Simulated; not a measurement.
# CaAl4O: one candidate of a structure search, part 3 of 3

Where does this trial cell of CaAl4O go when cell and atoms are let free?

DFT PBE, scalar-relativistic, plane waves, PAW. Earlier steps stand in the parts before.

## (6) Final relaxation

The end of the coarse run is made exact in the group found at a tolerance of 0.06 Å and reduced to its primitive cell.

File input.yaml:

```yaml
crystal:
  lattice:
    - [0.0, 3.8552243007, 3.8552243007]
    - [3.8552243007, 0.0, 3.8552243007]
    - [3.8552243007, 3.8552243007, 0.0]
  atoms:
    - { symbol: Ca, position: [0.75, 0.75, 0.75] }
    - { symbol: Al, position: [0.3756906303, 0.8729281091, 0.3756906303] }
    - { symbol: Al, position: [0.8729281091, 0.3756906303, 0.3756906303] }
    - { symbol: Al, position: [0.3756906303, 0.3756906303, 0.8729281091] }
    - { symbol: Al, position: [0.3756906303, 0.3756906303, 0.3756906303] }
    - { symbol: O, position: [0.0, 0.0, 0.0] }
basis:
  ecutwfc: 420
kpoints:
  mp_grid: { grid: [8, 8, 8] }
hamiltonian:
  xc: pbe
scf:
  occupations: { method: gaussian, width: 0.1 }
output:
  forces: true
  stress: true
  eigenvalues: true
  write_density: true
  write_potential: true
  elf: true
  volumetric_format: npy
relax:
  adjacent_minimum: "off"
  f_tol: 0.01
  max_steps: 80
  cell: { stress_tol: 0.05 }
```

Started as:

```sh
> dft run input.yaml --threads 1 --pin off --max-ram 2560MiB --backend cpu --events-out ev --progress --plain --runs-dir out
```

The program printed:

```text
Warning: RAYON_NUM_THREADS=1 ignored (pool sized by the plan → 1); use --threads N
Engine: dft, x86_64-unknown-linux-gnu
Pseudopotentials: kind: paw
Pseudopotential: Ca, paw, valence charge 10, recommended cutoff 420 eV (normal), Ca.paw
Pseudopotential: Al, paw, valence charge 3, recommended cutoff 420 eV (normal), Al.paw
Pseudopotential: O, paw, valence charge 6, recommended cutoff 420 eV (normal), O.paw
Functional definition: PBE
  parameter kappa = 0.804
  parameter beta = 0.06672455060314922
  exchange = pbe_x(kappa = kappa, mu = beta*pi^2/3)
  correlation = pbe_c(beta = beta)
Crystal: 6 atoms, lattice volume = 114.599 Å³
Basis set: ecut = 420 eV, 2229 PW (Γ), exchange–correlation on 80×80×80 points (8 copies of the dense FFT grid, shifted against one another)
Bands: 20, of which v1, the nominal top of the filled ones, is band 14 counted from 1 (13 counted from 0)
Symmetry: 24 space group operations
Space group: F-43m (ITA 216), of the structure as read, at distance tolerance 4.9e-5 Å
k-points: 29 of 512 (time reversal used)
Non-local potential: Ca, projectors of the file, l = 0: 3, l = 1: 2, l = 2: 2
Non-local potential: Al, projectors of the file, l = 0: 2, l = 1: 2, l = 2: 1
Non-local potential: O, projectors of the file, l = 0: 2, l = 1: 2, l = 2: 1
PAW form: soft (Blöchl's): semilocal exchange-correlation on the pseudo side does not see the compensation charge
PAW one-centre angular grid: Ca, 110 points (default); XC on 64 Gauss nodes
PAW one-centre angular grid: Al, 110 points (default); XC on 64 Gauss nodes
PAW one-centre angular grid: O, 110 points (default); XC on 64 Gauss nodes
Initial density: superposition of atomic densities (neutral atoms: chi_scale 0, normalization atom), corrected by the library's trained network
Initial wavefunctions: pseudopotential atomic-orbital guess
Functional: x = pbe(κ = 0.804, μ = 0.2195149727645171), c = pbe(β = 0.06672455060314922)
SCF iter   1: F=—  HF=-4531.175687 eV  |F-HF|=—  |Δ(HF+E_count)|=         —  Δρ=4.37e-3  dr2=4.17e-2  ethr=1.77e-3  ⟨swp⟩=7.7  Hψ=3539  notcnv=0
preconditioner: auto → Kerker (q_TF=auto, 2.157 Å⁻¹)  [metal: Δε(μ)=0.034 eV  Ē_g=5.207 eV  σ=0.100 eV  W_gap=0.19  n_scr=14 (ndim 8)  ℏωp=14.7 eV  f_vac=0.000  D(μ)=4.69/eV (n_scr^D=50)]
SCF iter   2: F=—  HF=-4531.174136 eV  |F-HF|=—  |Δ(HF+E_count)|=   1.55e-3  Δρ=1.70e-3  dr2=6.94e-3  ethr=1.49e-4  ⟨swp⟩=1.0  Hψ=812  notcnv=0
SCF iter   3: F=—  HF=-4531.173459 eV  |F-HF|=—  |Δ(HF+E_count)|=   6.77e-4  Δρ=4.32e-4  dr2=4.18e-4  ethr=2.48e-5  ⟨swp⟩=1.3  Hψ=628  notcnv=0
SCF iter   4: F=—  HF=-4531.173438 eV  |F-HF|=—  |Δ(HF+E_count)|=   2.14e-5  Δρ=9.32e-5  dr2=1.50e-5  ethr=1.49e-6  ⟨swp⟩=2.5  Hψ=772  notcnv=0
SCF iter   5: F=—  HF=-4531.173405 eV  |F-HF|=—  |Δ(HF+E_count)|=   3.27e-5  Δρ=1.18e-5  dr2=2.52e-7  ethr=5.37e-8  ⟨swp⟩=2.0  Hψ=781  notcnv=0
SCF iter   6: F=-4531.173405 eV  HF=-4531.173405 eV  |F-HF|=1.90e-8  |Δ(HF+E_count)|=   2.71e-8  Δρ=5.67e-6  dr2=4.18e-8  ethr=3.57e-10  ⟨swp⟩=12.4  Hψ=4382  notcnv=0
SCF 1 converged in 6 iterations: F = -4531.173405 eV  dr2 = 4.18e-8
relax step   1: F+E_penalty+E_count = -4531.17340530 eV  Δ(F+E_penalty+E_count) = +0.000e0 eV  max|allowed force component| = 2.251e-3 eV/Å  Δτ_max = 0.0000 Å  P = +0.215 GPa  Ω = 114.599 Å³  (6 SCF iters, dr2 threshold 1.00e-7 eV, accepted)
Crystal: 6 atoms, lattice volume = 115.086 Å³
Initial density: handed on by an earlier stage of this run
Initial wavefunctions: those handed on with the density
iter 1 solved again at ethr=1.15e-5 eV; its pass at ethr=3.10e-3 eV (dr2=3.21e-3 eV) is discarded
SCF iter   1: F=—  HF=-4531.173578 eV  |F-HF|=—  |Δ(HF+E_count)|=         —  Δρ=1.27e-3  dr2=3.27e-3  ethr=1.15e-5  ⟨swp⟩=1.0  Hψ=3085  notcnv=0
preconditioner: auto → Kerker (q_TF=auto, 2.156 Å⁻¹)  [metal: Δε(μ)=0.016 eV  Ē_g=5.176 eV  σ=0.100 eV  W_gap=0.09  n_scr=14 (ndim 8)  ℏωp=14.7 eV  f_vac=0.000  D(μ)=4.78/eV (n_scr^D=50)]
SCF iter   2: F=—  HF=-4531.173336 eV  |F-HF|=—  |Δ(HF+E_count)|=   2.42e-4  Δρ=5.22e-4  dr2=6.76e-4  ethr=1.15e-5  ⟨swp⟩=1.0  Hψ=580  notcnv=0
SCF iter   3: F=—  HF=-4531.173263 eV  |F-HF|=—  |Δ(HF+E_count)|=   7.28e-5  Δρ=6.25e-5  dr2=9.89e-6  ethr=2.42e-6  ⟨swp⟩=1.0  Hψ=580  notcnv=0
SCF iter   4: F=—  HF=-4531.173234 eV  |F-HF|=—  |Δ(HF+E_count)|=   2.92e-5  Δρ=1.81e-5  dr2=4.66e-7  ethr=3.53e-8  ⟨swp⟩=2.0  Hψ=878  notcnv=0
iter 5 did not close the SCF: its close was put off for the readings that it lacked (scf_convergence_deferred on its scf_iter line)
SCF iter   5: F=-4531.173234 eV  HF=-4531.173234 eV  |F-HF|=1.19e-9  |Δ(HF+E_count)|=   1.48e-8  Δρ=3.12e-6  dr2=1.24e-8  ethr=1.66e-9  ⟨swp⟩=2.3  Hψ=855  notcnv=0
SCF iter   6: F=-4531.173234 eV  HF=-4531.173234 eV  |F-HF|=1.83e-10  |Δ(HF+E_count)|=  7.32e-10  Δρ=5.75e-7  dr2=4.80e-10  ethr=4.42e-11  ⟨swp⟩=5.0  Hψ=3113  notcnv=0
SCF 2 converged in 6 iterations: F = -4531.173234 eV  dr2 = 4.80e-10
relax step   2: F+E_penalty+E_count = -4531.17323422 eV  Δ(F+E_penalty+E_count) = +1.711e-4 eV  max|allowed force component| = 2.455e-3 eV/Å  Δτ_max = 0.0005 Å  P = -0.043 GPa  Ω = 115.086 Å³  energy of the carried Pulay correction = -4.305e-4 eV  (6 SCF iters, dr2 threshold 1.15e-7 eV, accepted)
Initial wavefunctions: pseudopotential atomic-orbital guess (no wavefunctions were taken with the density)
iter 1 solved again at ethr=3.11e-6 eV; its pass at ethr=3.10e-3 eV (dr2=8.72e-4 eV) is discarded
SCF iter   1: F=—  HF=-4531.173631 eV  |F-HF|=—  |Δ(HF+E_count)|=         —  Δρ=1.37e-5  dr2=5.56e-8  ethr=3.11e-6  ⟨swp⟩=2.6  Hψ=4719  notcnv=0
eigensolver tolerance schedule: the retry pair's looser diagonalisation over-reported the residual by 15660.51 of it (diagonalisation noise at an unbounded share of the residual, at the tolerance the schedule requests for it); recorded, not acted on — ethr = c·dr2/N_el stays at c = 1.0e-1
preconditioner: auto → Kerker (q_TF=auto, 2.156 Å⁻¹)  [metal: Δε(μ)=0.025 eV  Ē_g=5.170 eV  σ=0.100 eV  W_gap=0.14  n_scr=14 (ndim 8)  ℏωp=14.7 eV  f_vac=0.000  D(μ)=4.81/eV (n_scr^D=50)]
SCF iter   2: F=—  HF=-4531.173603 eV  |F-HF|=—  |Δ(HF+E_count)|=   2.81e-5  Δρ=6.17e-6  dr2=5.69e-9  ethr=1.99e-10  ⟨swp⟩=2.9  Hψ=1344  notcnv=0
SCF iter   3: F=—  HF=-4531.173603 eV  |F-HF|=—  |Δ(HF+E_count)|=   1.84e-8  Δρ=1.15e-6  dr2=3.31e-10  ethr=2.03e-11  ⟨swp⟩=2.0  Hψ=878  notcnv=0
iter 4 did not close the SCF: its close was put off for the readings that it lacked (scf_convergence_deferred on its scf_iter line)
SCF iter   4: F=-4531.173603 eV  HF=-4531.173603 eV  |F-HF|=3.64e-12  |Δ(HF+E_count)|=  8.48e-10  Δρ=1.36e-7  dr2=1.42e-11  ethr=1.18e-12  ⟨swp⟩=2.0  Hψ=880  notcnv=0
iter 5 did not close the SCF: its close was put off for the readings that it lacked (scf_convergence_deferred on its scf_iter line)
SCF iter   5: F=-4531.173603 eV  HF=-4531.173603 eV  |F-HF|=9.09e-13  |Δ(HF+E_count)|=  6.37e-12  Δρ=2.93e-8  dr2=1.98e-12  ethr=1.00e-12  ⟨swp⟩=1.0  Hψ=580  notcnv=0
iter 6 did not close the SCF: its close was put off for the readings that it lacked (scf_convergence_deferred on its scf_iter line)
SCF iter   6: F=-4531.173603 eV  HF=-4531.173603 eV  |F-HF|=9.09e-13  |Δ(HF+E_count)|=  9.09e-13  Δρ=8.24e-9  dr2=1.57e-13  ethr=1.00e-12  ⟨swp⟩=1.0  Hψ=580  notcnv=0
iter 7 did not close the SCF: its close was put off for the readings that it lacked (scf_convergence_deferred on its scf_iter line)
SCF iter   7: F=-4531.173603 eV  HF=-4531.173603 eV  |F-HF|=9.09e-13  |Δ(HF+E_count)|=    0.00e0  Δρ=1.85e-9  dr2=3.06e-15  ethr=1.00e-12  ⟨swp⟩=1.0  Hψ=580  notcnv=0
SCF iter   8: F=-4531.173603 eV  HF=-4531.173603 eV  |F-HF|=9.09e-13  |Δ(HF+E_count)|=    0.00e0  Δρ=2.64e-10  dr2=7.98e-17  ethr=1.00e-12  ⟨swp⟩=2.1  Hψ=1729  notcnv=0
SCF 3 converged in 8 iterations: F = -4531.173603 eV  dr2 = 7.98e-17
relax step   3: F+E_penalty+E_count = -4531.17360283 eV  Δ(F+E_penalty+E_count) = -3.686e-4 eV  max|allowed force component| = 2.467e-3 eV/Å  Δτ_max = 0.0000 Å  P = -0.037 GPa  Ω = 115.086 Å³  stress off target by 3.67e-2 GPa  SCF on the basis re-selected at this cell (its energy is not comparable with the rows above)  (8 SCF iters)
basis re-selected at this cell: Δ(F+E_penalty+E_count) = -3.686e-4 eV, ΔP = +0.006 GPa vs the last step (what re-selecting the basis moved, of the pressure what is left beyond the Pulay correction that the steps carried, after the strain that the cell walked since its last selection, with what the two solves' SCF thresholds leave and, on support functions, any second-order correction that the steps lacked; it is no measure of the basis error at this ecutwfc). This SCF's stress stands 3.67e-2 GPa from its target on what of the cell is left free (relax.cell.stress_tol is 5.00e-2 GPa) and its largest allowed force component is 2.47e-3 eV/Å (relax.f_tol is 1.00e-2 eV/Å): within both
SCF converged after 8 iterations
Free energy (F): -4531.173603 eV
Harris-Foulkes:  -4531.173603 eV  (|F-HF|=9.09e-13)
Internal energy: -4531.149550 eV  (E = F + TS)
E sigma→0 (E₀):  -4531.161577 eV
Entropy (-TS):   -0.024052 eV (-4.009 meV/atom)
Fermi energy:    6.041718 eV
--- Per-component energies (eV) ---
  E_band       = -130.264680
  E_kinetic    = 532.883159
  E_local      = -1244.670402  (includes V_loc(G=0)·N_el)
  E_nonlocal   = 155.609058
  E_hartree    = 457.089039
  E_xc         = -365.531925
  E_vxc        = -375.079693  (∫ρ·V_xc dr)
  E_paw        = -2884.389925  (= ΣΔE_a)
  E_vpaw       = -113.187110  (= ΣTr[D̂ρ^β])
  E_aug_tail   = 0.002229  (compensation charges beyond the density's cutoff)
  E_ewald      = -1182.140784
  E_smearing   = -0.024052  (= −TS)
  E_closure    = 0.000000  (closes the sum)
  Σ components = -4531.173603   (vs F -4531.173603, Δ=0.00e0)
--- Forces (eV/Å), atoms counted from 1 ---
  atom   1  Ca     0.00000000     0.00000000     0.00000000
  atom   2  Al     0.00246660    -0.00246660     0.00246660
  atom   3  Al    -0.00246660     0.00246660     0.00246660
  atom   4  Al     0.00246660     0.00246660    -0.00246660
  atom   5  Al    -0.00246660    -0.00246660    -0.00246660
  atom   6  O     -0.00000000    -0.00000000    -0.00000000
  max |Σ_I F_I| component: 7.53e-17 eV/Å
--- Stress (GPa, compression-positive) ---
       -0.036717      -0.000000      -0.000000
       -0.000000      -0.036717       0.000000
       -0.000000       0.000000      -0.036717
  P = ⅓ Tr σ = -0.0367 GPa (-0.367 kbar)
--- Band table (eV; the first three rows and the last of 29) ---
  k-point 0: bands = ["-34.6530", "-15.7053", "-15.7053", "-15.7053", "-9.8238", "-2.6859", "2.2718", "3.3037", "3.3037", "3.3037", "4.4545", "4.4545", "4.4545", "5.5881", "5.5881", "5.5881", "5.9082", "5.9082", "8.4982", "11.1411"]
  k-point 1: bands = ["-34.6529", "-15.7064", "-15.7054", "-15.7054", "-9.8204", "-2.6117", "1.8301", "3.1619", "3.2353", "3.2353", "4.3630", "4.3630", "5.0374", "5.4975", "5.4975", "5.5581", "6.3674", "6.3674", "8.8988", "10.7459"]
  k-point 2: bands = ["-34.6529", "-15.7092", "-15.7058", "-15.7058", "-9.8121", "-2.3989", "0.9740", "3.0897", "3.0897", "3.1317", "4.1509", "4.1509", "5.0004", "5.6796", "5.6796", "6.6581", "7.1182", "7.1182", "9.6087", "10.1115"]
  k-point 28: bands = ["-34.6528", "-15.7104", "-15.7101", "-15.7079", "-9.7941", "-1.1065", "-0.9962", "1.4294", "2.5148", "3.6990", "4.3468", "5.4288", "5.7100", "5.7645", "6.3517", "6.8172", "7.8311", "9.1576", "9.6369", "9.9777"]
--- Relaxed structure (2 steps of the walk, 2 accepted, 1 SCFs on fresh bases) ---
  F+E_penalty+E_count = -4531.17360283 eV   max|allowed force component| = 2.467e-3 eV/Å   (the final SCF, on the basis selected at the relaxed cell)
  cell:  # Å, volume = 115.0864 Å³
    - [-4.331066227961251e-34, 3.860687372424417, 3.860687372424417]
    - [3.860687372424417, 8.916901057567285e-34, 3.860687372424417]
    - [3.860687372424417, 3.860687372424417, 2.3438711351319716e-33]
  atoms:
    - { symbol: Ca, position: [0.75, 0.75, 0.75] }
    - { symbol: Al, position: [0.37572599478169144, 0.8728220156549257, 0.37572599478169144] }
    - { symbol: Al, position: [0.8728220156549257, 0.37572599478169144, 0.37572599478169144] }
    - { symbol: Al, position: [0.37572599478169144, 0.37572599478169144, 0.8728220156549257] }
    - { symbol: Al, position: [0.37572599478169144, 0.37572599478169144, 0.37572599478169144] }
    - { symbol: O, position: [7.030733414710696e-21, 5.4242011324343635e-34, -4.687155609807034e-21] }
```

It took 43 s on 1 thread of Intel Xeon at 2.50GHz (Skylake/Cascade Lake), shared host; peak memory 0.4 GiB.

Step by step:

| step | E - E(step 1) (eV/cell) | largest force component (eV/Å) | pressure (GPa) | volume (Å³) |
| --- | --- | --- | --- | --- |
| 1 | 0.0000 | 0.0023 | 0.21 | 114.60 |
| 2 | 0.0002 | 0.0025 | -0.04 | 115.09 |
| 3 | -0.0002 | 0.0025 | -0.04 | 115.09 |

Step 1 is the start. Step 3 repeats the geometry before it on a plane-wave basis chosen anew for that cell, so its energy need not be comparable with the rows above.

Lengths and angles in the start's conventional setting:

|  | before | after | change |
| --- | --- | --- | --- |
| a (Å) | 7.710 | 7.721 | +0.1 % |
| b (Å) | 7.710 | 7.721 | +0.1 % |
| c (Å) | 7.710 | 7.721 | +0.1 % |
| volume (Å³/atom) | 19.10 | 19.18 | +0.4 % |
| shortest distance (Å) | 2.711 | 2.714 | +0.1 % |
| space group (0.01 Å) | F-43m | F-43m | same |

The run keeps the 24 symmetry operations of the start, so it could not have lowered the symmetry.

The maps below are laid out on this run's own conventional cell (a, b, c = 7.721, 7.721, 7.721 Å).

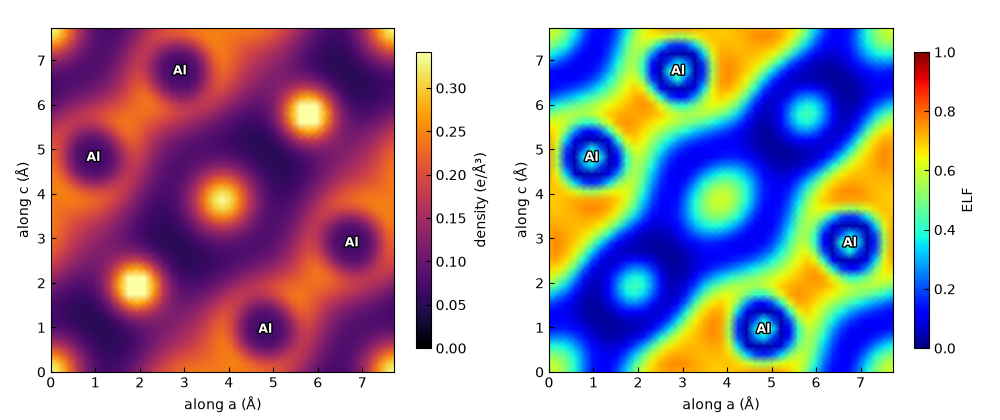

Density (left) and ELF (right) in a lattice plane of the grid's cell (edges 7.72 and 7.72 Å, at 0.124 of the third edge), which holds Al. Only atoms in the plane are labelled; the density scale stops at 0.34 e/Å³. Both are smooth fields of the valence electrons: close to the nuclei they are not physical.

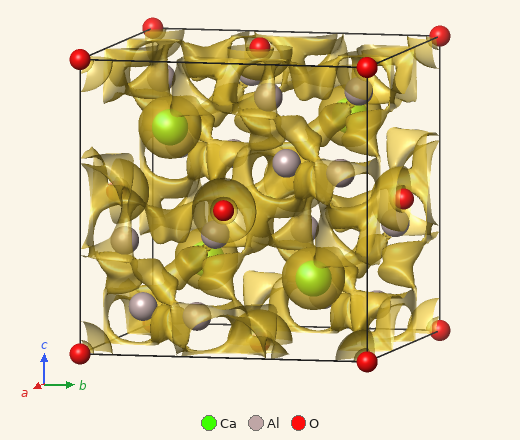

Surface of ELF = 0.72, drawn in one cell.

Outside the cores ELF peaks at 0.83 in the shell around O, 0.6 Å from O; 0.78 on the Al–Al line, 1.2 Å from Al; 0.76 beside Al, off the lines to its neighbours, 1.2 Å from Al.

## (7) Summary of results

The summary covers parts 1 to 3. Changes of volume or cell count from the first structure of part 1.

```
                                                              quantity                                                                      value
                                symmetry at the end (tolerance 0.05 Å)                                                space group F-43m (No. 216)
                                                     conventional cell  a = 7.721 Å, b = 7.721 Å, c = 7.721 Å, α = 90.00°, β = 90.00°, γ = 90.00°
                                                                volume                                                              19.18 Å³/atom
energy over the elements (uncorrected; H, N, O, F and Cl as molecules)                                                              +0.11 eV/atom
                                                       gap on the mesh                                                               none (metal)
```

**Reading.** The space group F-43m (No. 216) is kept, and the volume per atom grows by 23.2 % from the first guess. With a positive formation energy it can't be a ground state. No finished test with a distortion of lower symmetry is shown, so the end may be a saddle point. Some metallic runs here have no spin polarisation while others do; where cell and settings agree, the difference is what magnetism gains. Other magnetic orders were not searched.
